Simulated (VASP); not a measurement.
# KCeS₂: density of states by spin

KCeS₂ (space group R3̄m, No. 166), a = 4.208 Å and c = 21.775 Å. Computed with PBEsol+U in VASP (11 × 11 × 11 k-points). An effective U acts on Ce f (6 eV). Moments: Ce 1.0 μB, on a single atom of the cell; whether another order lies lower isn't shown here. Projections count the spheres around the atoms.

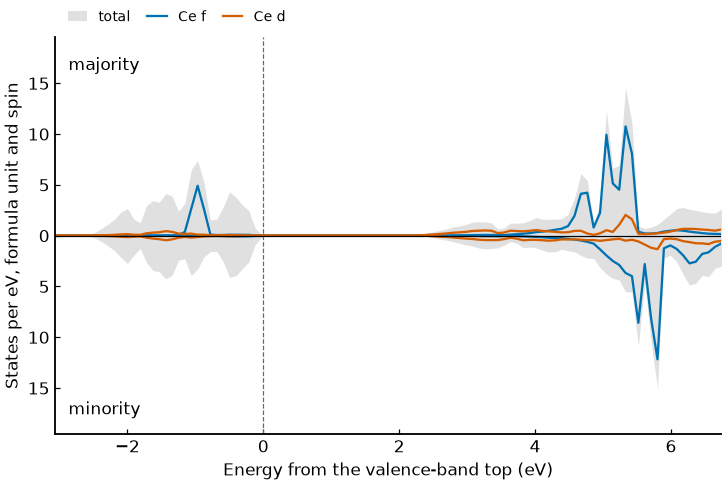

The net spin moment, the surplus of filled majority states, is 1.00 μB per formula unit. The gap is 2.3 eV wide, both spins counted.

The run has no spin–orbit coupling, which matters for Ce.

The run (VASP, SCF and DOS, PBEsol+U, spin-polarised, KCeS2, 4 atoms, k-mesh 11×11×11, cutoff 400 eV) took 18 min on 8 MPI ranks of Intel Xeon Platinum 8259CL at 2.50GHz (Skylake/Cascade Lake), shared host.
